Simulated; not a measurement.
# How the atoms sit in Ti₃Al₅

Ti₃Al₅ (space group Pmmm, No. 47), with a = 3.886 Å, b = 3.999 Å and c = 8.054 Å. The picture shows the structure after relaxing cell and atoms with PBEsol.

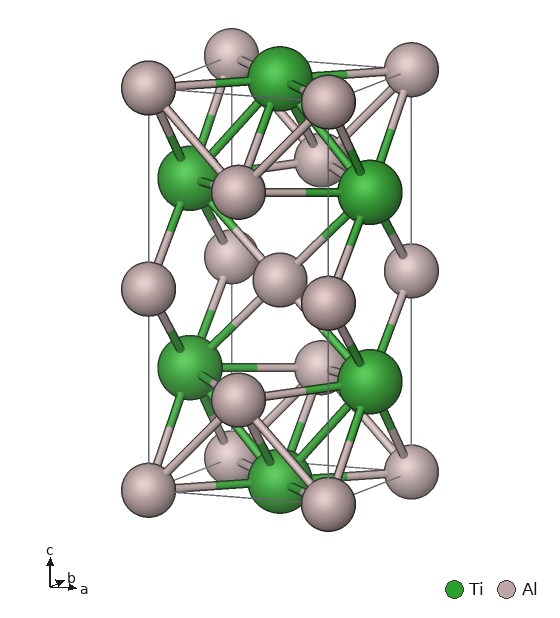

An atom on a face belongs half to this cell, one on an edge a quarter and one at a corner an eighth, since the neighbouring cells share it. That gives:

| element | place | drawn | share of each | atoms |
| --- | --- | --- | --- | --- |
| Ti | on a face | 6 | 1/2 | 3 |
| Al | at a corner | 8 | 1/8 | 1 |
| Al | on an edge | 4 | 1/4 | 1 |
| Al | on a face | 4 | 1/2 | 2 |
| Al | inside | 1 | 1 | 1 |

So the cell holds 3 Ti and 5 Al, which is one formula unit of Ti₃Al₅.

Its volume is 125.17 Å³ and the atoms in it weigh 278.51 u, so the density is 278.51 × 1.6605 / 125.17 = 3.69 g/cm³.

The run says nothing on whether this crystal structure is the stable one.

Measured cost: 12 s on 4 threads of Intel Xeon 6975P-C (Granite Rapids), shared host (cell relaxation, PBEsol, Ti3Al5, 8 atoms, k-mesh 10×10×5, cutoff 420 eV).
